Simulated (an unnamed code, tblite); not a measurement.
# The cluster B₂P₂: which spin state is lowest

Is the singlet the ground state of the cluster B₂P₂? Other spin states are computed and compared level by level.

Computed with the unnamed code, Gaussian basis. Level: as each input shows.

Levels to be run: triplet, relaxed (GFN1-xTB, GFN2-xTB, PBE0-D4/def2-TZVP, PBE-D4/def2-TZVP, r2SCAN-D4/def2-TZVP, LDA/def2-TZVP, BLYP-D4/def2-TZVP, CAM-B3LYP-D4/def2-TZVP, r2SCANh-D4/def2-TZVP, PBE-QIDH/def2-TZVP, HF/6-31G, B3LYP-D4/6-31G, CCSD(T)/def2-TZVPP, MP2/def2-TZVP, RPA/def2-TZVP); quintet, relaxed (GFN1-xTB, GFN2-xTB, PBE0-D4/def2-TZVP, PBE-D4/def2-TZVP, r2SCAN-D4/def2-TZVP, LDA/def2-TZVP, BLYP-D4/def2-TZVP, CAM-B3LYP-D4/def2-TZVP, r2SCANh-D4/def2-TZVP, PBE-QIDH/def2-TZVP, HF/6-31G, B3LYP-D4/6-31G, CCSD(T)/def2-TZVPP, MP2/def2-TZVP, RPA/def2-TZVP); broken-symmetry singlet, at the geometry of the singlet (PBE0-D4/def2-TZVP, PBE-D4/def2-TZVP, r2SCAN-D4/def2-TZVP); the singlet's energies come from earlier runs.

1 further run of the same task is left out (it didn't finish). Runs told in other sessions of the task aren't counted.

## Step 1: The geometry

The singlet was relaxed beforehand with PBE0-D4/def2-TZVP. At that level it is the lowest of the isomers that a small search found.

4 atoms, charge 0, spin multiplicity 1.

Atoms are counted from 1 here; the program's logs count them from 0.

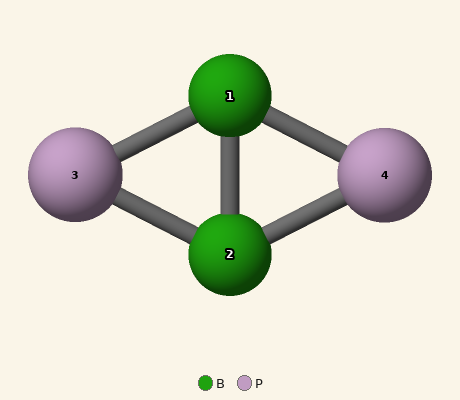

The structure; boron green, phosphorus pink; atoms are numbered from 1 in the order of the file.

## Step 2: Relaxing the triplet

in.yaml

```yaml
crystal:
  periodic: [false, false, false]
  atoms:
    - {symbol: B, position_ang: [-0.832575, 0.092380, -0.014040]}
    - {symbol: B, position_ang: [0.832574, -0.092437, 0.013781]}
    - {symbol: P, position_ang: [-0.169749, -1.581590, -0.347612]}
    - {symbol: P, position_ang: [0.169750, 1.581647, 0.347871]}
basis:
  gaussian: {orbitals: def2-TZVP}
magnetization: {spin_polarized: true, initial_magnetization: 2}
hamiltonian: {xc: pbe0, dispersion: d4}
scf: {lower_state_search: "off"}
output: {orbitals: {seedname: orbitals}}
relax: {f_tol: 0.02, max_steps: 100}
```

Launch:

```console
$ dft run in.yaml --threads 4 --pin off --events-out ev --progress --plain --max-ram 3916MiB
```

What it wrote (excerpt; [...] marks lines left out):

```text
Functional definition: PBE0
  name "PBE0"
  cite "Adamo & Barone, J. Chem. Phys. 110, 6158 (1999) doi:10.1063/1.478522"
  cite "Perdew, Burke & Ernzerhof, Phys. Rev. Lett. 77, 3865 (1996) doi:10.1103/PhysRevLett.77.3865"
  parent pbe
[...]
902 factors; their error is unknown
[...]
mean field -19919.40301106 eV, -732.0245588001 hartree, gradient 6.7e-6 eV, S^2 2.036842; 0 other end points of the search recorded, 0 dependent functions left out
[...]
reference -19919.40303636 eV, -732.0245597300 hartree; 21, 19 occupied and 115, 117 virtual orbitals, 902 factors
[...]
relax step   4: F+E_penalty+E_count = -19919.52561940 eV  Δ(F+E_penalty+E_count) = -1.551e-4 eV  max|allowed force component| = 2.125e-4 eV/Å  Δτ_max = 0.0019 Å  (17 SCF iters, accepted)
Total energy: -19919.52564470 eV, -732.0290655033 hartree
Atom 0 at    -0.842528     0.093530    -0.014127 Å, force    -0.000006    -0.000057     0.000200 eV/Å
Atom 1 at     0.842532    -0.093507     0.014024 Å, force    -0.000013    -0.000056     0.000199 eV/Å
Atom 2 at    -0.169408    -1.578456    -0.346992 Å, force     0.000003    -0.000003    -0.000212 eV/Å
Atom 3 at     0.169404     1.578434     0.347095 Å, force     0.000016     0.000116    -0.000186 eV/Å
Dipole moment:     0.000000     0.000001    -0.000007 e Å
Checks for a lower state left out: stability, starts, cluster_reference, orbital_swaps, neighbouring_geometries, increment
```

Run time: 4.1 s. Hardware: 4 threads of Arm Neoverse V2, shared host.

Step by step:

| step | energy from step 1 (eV) | largest force component (eV/Å) |
| --- | --- | --- |
| 1 | 0.0000 | 0.3103 |
| 2 | -0.0024 | 0.1612 |
| 3 | -0.0030 | 0.0689 |
| 4 | -0.0032 | 0.0002 |

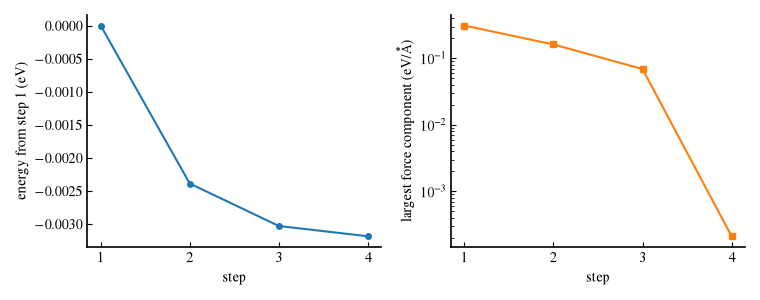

Energy and force, step by step.

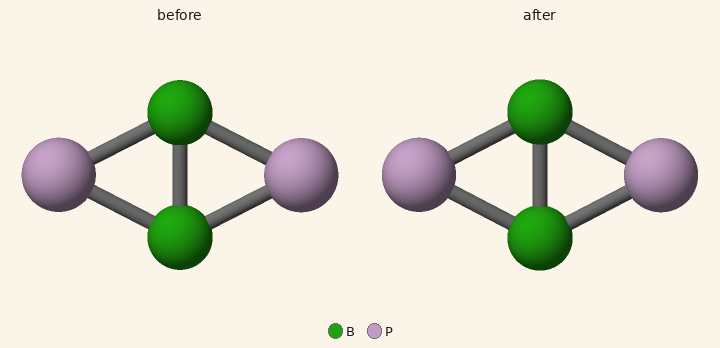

Before and after, at one scale.

Distances of close pairs at the start and the end, largest changes first:

| bond | before (Å) | after (Å) | change (Å) |
| --- | --- | --- | --- |
| B1–B2 | 1.676 | 1.696 | +0.020 |
| B1–P3 | 1.831 | 1.833 | +0.002 |
| B2–P3 | 1.831 | 1.833 | +0.002 |
| B2–P4 | 1.831 | 1.833 | +0.002 |
| B1–P4 | 1.831 | 1.833 | +0.002 |

## Step 3: Triplet, first pass, PBE0-D4/def2-SVP

start.molden holds the orbitals of an earlier run on this state, given as this run's starting guess.

in.yaml

```yaml
crystal:
  periodic: [false, false, false]
  atoms:
    - {symbol: B, position_ang: [-0.842528, 0.093530, -0.014127]}
    - {symbol: B, position_ang: [0.842532, -0.093507, 0.014024]}
    - {symbol: P, position_ang: [-0.169408, -1.578456, -0.346992]}
    - {symbol: P, position_ang: [0.169404, 1.578434, 0.347095]}
basis:
  gaussian: {orbitals: def2-SVP, initial_orbitals: start.molden}
magnetization: {spin_polarized: true, initial_magnetization: 2}
hamiltonian: {xc: pbe0, dispersion: d4}
output: {orbitals: {seedname: orbitals}}
```

The command is unchanged.

What it wrote (excerpt; [...] marks lines left out):

```text
Functional definition: PBE0
  name "PBE0"
  cite "Adamo & Barone, J. Chem. Phys. 110, 6158 (1999) doi:10.1063/1.478522"
  cite "Perdew, Burke & Ernzerhof, Phys. Rev. Lett. 77, 3865 (1996) doi:10.1103/PhysRevLett.77.3865"
  parent pbe
[...]
605 factors; integrals over basis functions are off by at most 1.4e-3 eV
[...]
mean field -19911.71513409 eV, -731.7420345325 hartree, gradient 1.7e-5 eV, S^2 2.033524; 1 other end points of the search recorded, 0 dependent functions left out
reference -19911.71515261 eV, -731.7420352130 hartree; 21, 19 occupied and 43, 45 virtual orbitals, 605 factors
Total energy: -19911.83463820 eV, -731.7464262275 hartree
```

Run time: 0.8 s. Hardware: 4 threads of Arm Neoverse V2, shared host.

Report: HOMO -6.83 eV, LUMO -3.97 eV (over both spins); ⟨S²⟩ 2.034 (pure: 2.00).

## Step 4: Triplet, GFN1-xTB

Tight binding, by tblite at 300 K electronic temperature and without a spin-polarisation term:

```python
tblite.interface.Calculator('GFN1-xTB', numbers, positions, charge=0, uhf=2).singlepoint()
```

Energy -213.6697 eV.

## Step 5: Triplet, GFN2-xTB

Tight binding, by tblite at 300 K electronic temperature and without a spin-polarisation term:

```python
tblite.interface.Calculator('GFN2-xTB', numbers, positions, charge=0, uhf=2).singlepoint()
```

Energy -199.1465 eV.

## Step 6: Triplet, PBE0-D4/def2-TZVP

Edit in.yaml of step 3 so:

```diff
@@ -8,5 +8,6 @@
 basis:
-  gaussian: {orbitals: def2-SVP, initial_orbitals: start.molden}
+  gaussian: {orbitals: def2-TZVP, initial_orbitals: start.molden}
 magnetization: {spin_polarized: true, initial_magnetization: 2}
 hamiltonian: {xc: pbe0, dispersion: d4}
+scf: {omitted_lower_state_checks: [starts]}
 output: {orbitals: {seedname: orbitals}}
```

Same command.

What it wrote (excerpt; [...] marks lines left out):

```text
Functional definition: PBE0
  name "PBE0"
  cite "Adamo & Barone, J. Chem. Phys. 110, 6158 (1999) doi:10.1063/1.478522"
  cite "Perdew, Burke & Ernzerhof, Phys. Rev. Lett. 77, 3865 (1996) doi:10.1103/PhysRevLett.77.3865"
  parent pbe
[...]
902 factors; their error is unknown
[...]
mean field -19919.40613381 eV, -732.0246735591 hartree, gradient 1.4e-5 eV, S^2 2.036893; 0 other end points of the search recorded, 0 dependent functions left out
reference -19919.40615911 eV, -732.0246744889 hartree; 21, 19 occupied and 115, 117 virtual orbitals, 902 factors
Total energy: -19919.52564470 eV, -732.0290655033 hartree
Checks for a lower state left out: starts
```

It took 1.3 s on 4 threads of Arm Neoverse V2, shared host.

HOMO -6.80 eV, LUMO -3.94 eV (over both spins); ⟨S²⟩ 2.037 (pure: 2.00).

## Step 7: Triplet, PBE-D4/def2-TZVP

Edit in.yaml of step 6 so:

```diff
@@ -10,3 +10,3 @@
 magnetization: {spin_polarized: true, initial_magnetization: 2}
-hamiltonian: {xc: pbe0, dispersion: d4}
+hamiltonian: {xc: pbe, dispersion: d4}
 scf: {omitted_lower_state_checks: [starts]}
```

The command is unchanged.

What it wrote (excerpt; [...] marks lines left out):

```text
Functional definition: PBE
  name "PBE"
  cite "Perdew, Burke & Ernzerhof, Phys. Rev. Lett. 77, 3865 (1996) doi:10.1103/PhysRevLett.77.3865"
  parent pbe
[...]
878 factors; their error is unknown
[...]
mean field -19917.77130967 eV, -731.9645948801 hartree, gradient 7.0e-6 eV, S^2 2.016679; 0 other end points of the search recorded, 0 dependent functions left out
reference -19917.77134288 eV, -731.9645961004 hartree; 21, 19 occupied and 115, 117 virtual orbitals, 878 factors
Total energy: -19917.91400336 eV, -731.9698387764 hartree
Checks for a lower state left out: starts
```

Wall time 1.1 s (4 threads of Arm Neoverse V2, shared host).

From the report: HOMO -5.82 eV, LUMO -4.81 eV (over both spins); ⟨S²⟩ 2.017 (pure: 2.00).

## Step 8: Triplet, r2SCAN-D4/def2-TZVP

Edit in.yaml of step 7 so:

```diff
@@ -10,3 +10,3 @@
 magnetization: {spin_polarized: true, initial_magnetization: 2}
-hamiltonian: {xc: pbe, dispersion: d4}
+hamiltonian: {xc: r2scan, dispersion: d4}
 scf: {omitted_lower_state_checks: [starts]}
```

The command is unchanged.

What it wrote (excerpt; [...] marks lines left out):

```text
Functional definition: r2SCAN
  name "r2SCAN"
  cite "Furness, Kaplan, Ning, Perdew & Sun, J. Phys. Chem. Lett. 11, 8208 (2020) doi:10.1021/acs.jpclett.0c02405"
  cite "Furness, Kaplan, Ning, Perdew & Sun, J. Phys. Chem. Lett. 11, 9248 (2020) doi:10.1021/acs.jpclett.0c03077"
  parent r2scan
[...]
878 factors; their error is unknown
[...]
mean field -19926.20980352 eV, -732.2747038092 hartree, gradient 1.3e-5 eV, S^2 2.045624; 0 other end points of the search recorded, 0 dependent functions left out
reference -19926.20981628 eV, -732.2747042781 hartree; 21, 19 occupied and 115, 117 virtual orbitals, 878 factors
Total energy: -19926.23827916 eV, -732.2757502696 hartree
Checks for a lower state left out: starts
```

Wall time 2.5 s (4 threads of Arm Neoverse V2, shared host).

Report: HOMO -6.16 eV, LUMO -4.55 eV (over both spins); ⟨S²⟩ 2.046 (pure: 2.00).

## Step 9: Triplet, LDA/def2-TZVP

Edit in.yaml of step 8 so:

```diff
@@ -10,3 +10,3 @@
 magnetization: {spin_polarized: true, initial_magnetization: 2}
-hamiltonian: {xc: r2scan, dispersion: d4}
+hamiltonian: {xc: lda}
 scf: {omitted_lower_state_checks: [starts]}
```

Same command.

What it wrote (excerpt; [...] marks lines left out):

```text
Functional definition: SPW92
  name "SPW92"
  cite "Dirac, Proc. Camb. Phil. Soc. 26, 376 (1930) doi:10.1017/S0305004100016108"
  cite "Slater, Phys. Rev. 81, 385 (1951) doi:10.1103/PhysRev.81.385"
  cite "Perdew & Wang, Phys. Rev. B 45, 13244 (1992) doi:10.1103/PhysRevB.45.13244"
[...]
878 factors; their error is unknown
[...]
mean field -19844.98158879 eV, -729.2896219765 hartree, gradient 1.6e-5 eV, S^2 2.006346; 0 other end points of the search recorded, 0 dependent functions left out
reference -19844.98161858 eV, -729.2896230711 hartree; 21, 19 occupied and 115, 117 virtual orbitals, 878 factors
Total energy: -19844.98161858 eV, -729.2896230711 hartree
Checks for a lower state left out: starts
```

It took 0.55 s on 4 threads of Arm Neoverse V2, shared host.

Report: HOMO -5.84 eV, LUMO -5.14 eV (over both spins); ⟨S²⟩ 2.006 (pure: 2.00).

## Step 10: Triplet, BLYP-D4/def2-TZVP

Edit in.yaml of step 9 so:

```diff
@@ -10,3 +10,3 @@
 magnetization: {spin_polarized: true, initial_magnetization: 2}
-hamiltonian: {xc: lda}
+hamiltonian: {xc: {name: BLYP}, dispersion: d4}
 scf: {omitted_lower_state_checks: [starts]}
```

The command is unchanged.

What it wrote (excerpt; [...] marks lines left out):

```text
Functional definition: BLYP
  name "BLYP"
  cite "Becke, Phys. Rev. A 38, 3098 (1988) doi:10.1103/PhysRevA.38.3098"
  cite "Lee, Yang & Parr, Phys. Rev. B 37, 785 (1988) doi:10.1103/PhysRevB.37.785"
[...]
878 factors; their error is unknown
[...]
mean field -19927.68341594 eV, -732.3288580668 hartree, gradient 2.1e-5 eV, S^2 2.013400; 0 other end points of the search recorded, 0 dependent functions left out
reference -19927.68368756 eV, -732.3288680486 hartree; 21, 19 occupied and 115, 117 virtual orbitals, 878 factors
Total energy: -19928.00016606 eV, -732.3404984189 hartree
Checks for a lower state left out: starts
```

Run time: 1.1 s. Hardware: 4 threads of Arm Neoverse V2, shared host.

From the report: HOMO -5.53 eV, LUMO -4.65 eV (over both spins); ⟨S²⟩ 2.013 (pure: 2.00).

## Step 11: Triplet, CAM-B3LYP-D4/def2-TZVP

Edit in.yaml of step 10 so:

```diff
@@ -10,3 +10,3 @@
 magnetization: {spin_polarized: true, initial_magnetization: 2}
-hamiltonian: {xc: {name: BLYP}, dispersion: d4}
+hamiltonian: {xc: {name: CAM-B3LYP}, dispersion: d4}
 scf: {omitted_lower_state_checks: [starts]}
```

The command is unchanged.

What it wrote (excerpt; [...] marks lines left out):

```text
Functional definition: CAM-B3LYP
  name "CAM-B3LYP"
  cite "Yanai, Tew & Handy, Chem. Phys. Lett. 393, 51 (2004) doi:10.1016/j.cplett.2004.06.011"
  cite "Iikura, Tsuneda, Yanai & Hirao, J. Chem. Phys. 115, 3540 (2001) doi:10.1063/1.1383587"
  cite "Becke, Phys. Rev. A 38, 3098 (1988) doi:10.1103/PhysRevA.38.3098"
  cite "Lee, Yang & Parr, Phys. Rev. B 37, 785 (1988) doi:10.1103/PhysRevB.37.785"
[...]
902 factors; their error is unknown
206 factors; integrals over basis functions are off by at most 1.4e-5 eV
[...]
mean field -19927.22014887 eV, -732.3118333159 hartree, gradient 2.1e-5 eV, S^2 2.045615; 0 other end points of the search recorded, 0 dependent functions left out
reference -19927.22024797 eV, -732.3118369578 hartree; 21, 19 occupied and 115, 117 virtual orbitals, 902 factors
Total energy: -19927.34409903 eV, -732.3163884004 hartree
Checks for a lower state left out: starts
```

It took 1.4 s on 4 threads of Arm Neoverse V2, shared host.

HOMO -7.83 eV, LUMO -2.87 eV (over both spins); ⟨S²⟩ 2.046 (pure: 2.00).

## Step 12: Triplet, r2SCANh-D4/def2-TZVP

Edit in.yaml of step 11 so:

```diff
@@ -10,3 +10,3 @@
 magnetization: {spin_polarized: true, initial_magnetization: 2}
-hamiltonian: {xc: {name: CAM-B3LYP}, dispersion: d4}
+hamiltonian: {xc: {name: r2SCANh}, dispersion: d4}
 scf: {omitted_lower_state_checks: [starts]}
```

The command is unchanged.

What it wrote (excerpt; [...] marks lines left out):

```text
Functional definition: r2SCANh
  name "r2SCANh"
  cite "Bursch, Neugebauer, Ehlert & Grimme, J. Chem. Phys. 156, 134105 (2022) doi:10.1063/5.0086040"
  cite "Furness, Kaplan, Ning, Perdew & Sun, J. Phys. Chem. Lett. 11, 8208 (2020) doi:10.1021/acs.jpclett.0c02405"
  cite "Furness, Kaplan, Ning, Perdew & Sun, J. Phys. Chem. Lett. 11, 9248 (2020) doi:10.1021/acs.jpclett.0c03077"
  parent r2scan
[...]
878 factors; their error is unknown
[...]
mean field -19926.02852821 eV, -732.2680420644 hartree, gradient 1.3e-5 eV, S^2 2.053207; 0 other end points of the search recorded, 0 dependent functions left out
reference -19926.02853986 eV, -732.2680424926 hartree; 21, 19 occupied and 115, 117 virtual orbitals, 878 factors
Total energy: -19926.06017777 eV, -732.2692051644 hartree
Checks for a lower state left out: starts
```

Run time: 2.7 s. Hardware: 4 threads of Arm Neoverse V2, shared host.

Report: HOMO -6.52 eV, LUMO -4.22 eV (over both spins); ⟨S²⟩ 2.053 (pure: 2.00).

## Step 13: Triplet, PBE-QIDH/def2-TZVP

Edit in.yaml of step 12 so:

```diff
@@ -10,4 +10,3 @@
 magnetization: {spin_polarized: true, initial_magnetization: 2}
-hamiltonian: {xc: {name: r2SCANh}, dispersion: d4}
+hamiltonian: {xc: {name: PBE-QIDH}}
 scf: {omitted_lower_state_checks: [starts]}
-output: {orbitals: {seedname: orbitals}}
```

Same command.

What it wrote (excerpt; [...] marks lines left out):

```text
Functional definition: PBE-QIDH
  name "PBE-QIDH"
  cite "Brémond, Sancho-García, Pérez-Jiménez & Adamo, J. Chem. Phys. 141, 031101 (2014) doi:10.1063/1.4890314"
  cite "Perdew, Burke & Ernzerhof, Phys. Rev. Lett. 77, 3865 (1996) doi:10.1103/PhysRevLett.77.3865"
[...]
824 factors; integrals over basis functions are off by at most 8.6e-4 eV
[...]
mean field -19909.58779740 eV, -731.6638563511 hartree, gradient 3.4e-6 eV, S^2 2.097007; 0 other end points of the search recorded, 0 dependent functions left out
12 core orbitals not correlated: weight in the atoms' cores, before any rotation towards them, 1.000 or more for the frozen orbitals, at most 0.000 for the correlated occupied ones
reference -19909.58780776 eV, -731.6638567320 hartree; 9, 7 occupied and 115, 117 virtual orbitals, 824 factors
second order -13.52516528 eV of doubles, -0.00000000 eV of singles
Total energy: -19914.09619619 eV, -731.8295369508 hartree
Checks for a lower state left out: starts
```

Run time: 1.9 s. Hardware: 4 threads of Arm Neoverse V2, shared host.

⟨S²⟩ 2.097 (pure: 2.00).

## Step 14: Triplet, HF/6-31G

Edit in.yaml of step 13 so:

```diff
@@ -8,5 +8,6 @@
 basis:
-  gaussian: {orbitals: def2-TZVP, initial_orbitals: start.molden}
+  gaussian: {orbitals: 6-31G}
 magnetization: {spin_polarized: true, initial_magnetization: 2}
-hamiltonian: {xc: {name: PBE-QIDH}}
+hamiltonian: {xc: hf}
 scf: {omitted_lower_state_checks: [starts]}
+output: {orbitals: {seedname: orbitals}}
```

Launched as before.

What it wrote (excerpt; [...] marks lines left out):

```text
Functional definition: HF
  name "HF"
  cite "Fock, Z. Phys. 61, 126 (1930) doi:10.1007/BF01340294"
  parent pbe
[...]
532 factors; integrals over basis functions are off by at most 1.5e-4 eV
[...]
mean field -19881.14641160 eV, -730.6186547011 hartree, gradient 8.8e-6 eV, S^2 2.130632; 0 other end points of the search recorded, 0 dependent functions left out
reference -19881.14641160 eV, -730.6186547011 hartree; 21, 19 occupied and 23, 25 virtual orbitals, 532 factors
Total energy: -19881.14641160 eV, -730.6186547011 hartree
Checks for a lower state left out: starts
```

Wall time 0.15 s (4 threads of Arm Neoverse V2, shared host).

Report: HOMO -9.25 eV, LUMO -0.61 eV (over both spins); ⟨S²⟩ 2.131 (pure: 2.00).

## Step 15: Triplet, B3LYP-D4/6-31G

Edit in.yaml of step 14 so:

```diff
@@ -10,3 +10,3 @@
 magnetization: {spin_polarized: true, initial_magnetization: 2}
-hamiltonian: {xc: hf}
+hamiltonian: {xc: {name: B3LYP}, dispersion: d4}
 scf: {omitted_lower_state_checks: [starts]}
```

Same command.

What it wrote (excerpt; [...] marks lines left out):

```text
Functional definition: B3LYP
  name "B3LYP"
  cite "Stephens, Devlin, Chabalowski & Frisch, J. Phys. Chem. 98, 11623 (1994) doi:10.1021/j100096a001"
  cite "Becke, Phys. Rev. A 38, 3098 (1988) doi:10.1103/PhysRevA.38.3098"
  cite "Lee, Yang & Parr, Phys. Rev. B 37, 785 (1988) doi:10.1103/PhysRevB.37.785"
  cite "Vosko, Wilk & Nusair, Can. J. Phys. 58, 1200 (1980) doi:10.1139/p80-159"
[...]
532 factors; integrals over basis functions are off by at most 1.5e-4 eV
[...]
mean field -19925.04307639 eV, -732.2318273779 hartree, gradient 1.4e-5 eV, S^2 2.020658; 0 other end points of the search recorded, 0 dependent functions left out
reference -19925.04327780 eV, -732.2318347798 hartree; 21, 19 occupied and 23, 25 virtual orbitals, 532 factors
Total energy: -19925.28225396 eV, -732.2406169915 hartree
Checks for a lower state left out: starts
```

Run time: 0.45 s. Hardware: 4 threads of Arm Neoverse V2, shared host.

Report: HOMO -6.55 eV, LUMO -4.29 eV (over both spins); ⟨S²⟩ 2.021 (pure: 2.00).

## Step 16: Triplet, CCSD(T)/def2-TZVPP

Edit in.yaml of step 15 so:

```diff
@@ -8,6 +8,6 @@
 basis:
-  gaussian: {orbitals: 6-31G}
+  gaussian: {orbitals: def2-TZVPP, initial_orbitals: start.molden}
 magnetization: {spin_polarized: true, initial_magnetization: 2}
-hamiltonian: {xc: {name: B3LYP}, dispersion: d4}
-scf: {omitted_lower_state_checks: [starts]}
+correlation: {method: ccsd_t}
+scf: {omitted_lower_state_checks: [starts, cluster_reference]}
 output: {orbitals: {seedname: orbitals}}
```

Same command.

What it wrote (excerpt; [...] marks lines left out):

```text
Functional definition: HF
  name "HF"
  cite "Fock, Z. Phys. 61, 126 (1930) doi:10.1007/BF01340294"
  parent pbe
[...]
896 factors; integrals over basis functions are off by at most 8.4e-4 eV
[...]
mean field -19885.93534156 eV, -730.7946446313 hartree, gradient 1.3e-6 eV, S^2 2.166300; 0 other end points of the search recorded, 0 dependent functions left out
[...]
reference -19885.93534156 eV, -730.7946446313 hartree; 9, 7 occupied and 125, 127 virtual orbitals, 896 factors
second order -11.61517981 eV of doubles, -0.00000000 eV of singles
cycle   1  -11.90577608 eV  change   -2.9e-1 eV  update   1.2e-1
[...]
cycle  11  -12.50552422 eV  change   -8.3e-6 eV  update   6.5e-6
perturbative correction -0.91100779 eV, -0.0334789187 hartree
Total energy: -19899.35187357 eV, -731.2876930887 hartree
Checks for a lower state left out: starts, cluster_reference
```

It took 6 s on 4 threads of Arm Neoverse V2, shared host; peak memory 1.1 GiB.

From the report: Hartree-Fock HOMO -9.20 eV, LUMO -0.20 eV (over both spins); ⟨S²⟩ 2.166 (pure: 2.00); T1 0.030. Doubts: spin contamination.

## Step 17: Triplet, MP2/def2-TZVP

Edit in.yaml of step 16 so:

```diff
@@ -8,6 +8,6 @@
 basis:
-  gaussian: {orbitals: def2-TZVPP, initial_orbitals: start.molden}
+  gaussian: {orbitals: def2-TZVP, initial_orbitals: start.molden}
 magnetization: {spin_polarized: true, initial_magnetization: 2}
-correlation: {method: ccsd_t}
-scf: {omitted_lower_state_checks: [starts, cluster_reference]}
+correlation: {method: mp2}
+scf: {omitted_lower_state_checks: [starts]}
 output: {orbitals: {seedname: orbitals}}
```

Same command.

What it wrote (excerpt; [...] marks lines left out):

```text
Functional definition: HF
  name "HF"
  cite "Fock, Z. Phys. 61, 126 (1930) doi:10.1007/BF01340294"
  parent pbe
[...]
824 factors; integrals over basis functions are off by at most 8.6e-4 eV
[...]
mean field -19885.93289095 eV, -730.7945545731 hartree, gradient 2.5e-6 eV, S^2 2.166098; 0 other end points of the search recorded, 0 dependent functions left out
12 core orbitals not correlated: weight in the atoms' cores, before any rotation towards them, 1.000 or more for the frozen orbitals, at most 0.000 for the correlated occupied ones
reference -19885.93289095 eV, -730.7945545731 hartree; 9, 7 occupied and 115, 117 virtual orbitals, 824 factors
second order -11.49743430 eV of doubles, -0.00000000 eV of singles
Total energy: -19897.43032525 eV, -731.2170774903 hartree
Checks for a lower state left out: starts
```

Wall time 0.75 s (4 threads of Arm Neoverse V2, shared host).

Hartree-Fock HOMO -9.20 eV, LUMO -0.20 eV (over both spins); ⟨S²⟩ 2.166 (pure: 2.00). Doubts: spin contamination.

(Part 1 of 3 ends here.)
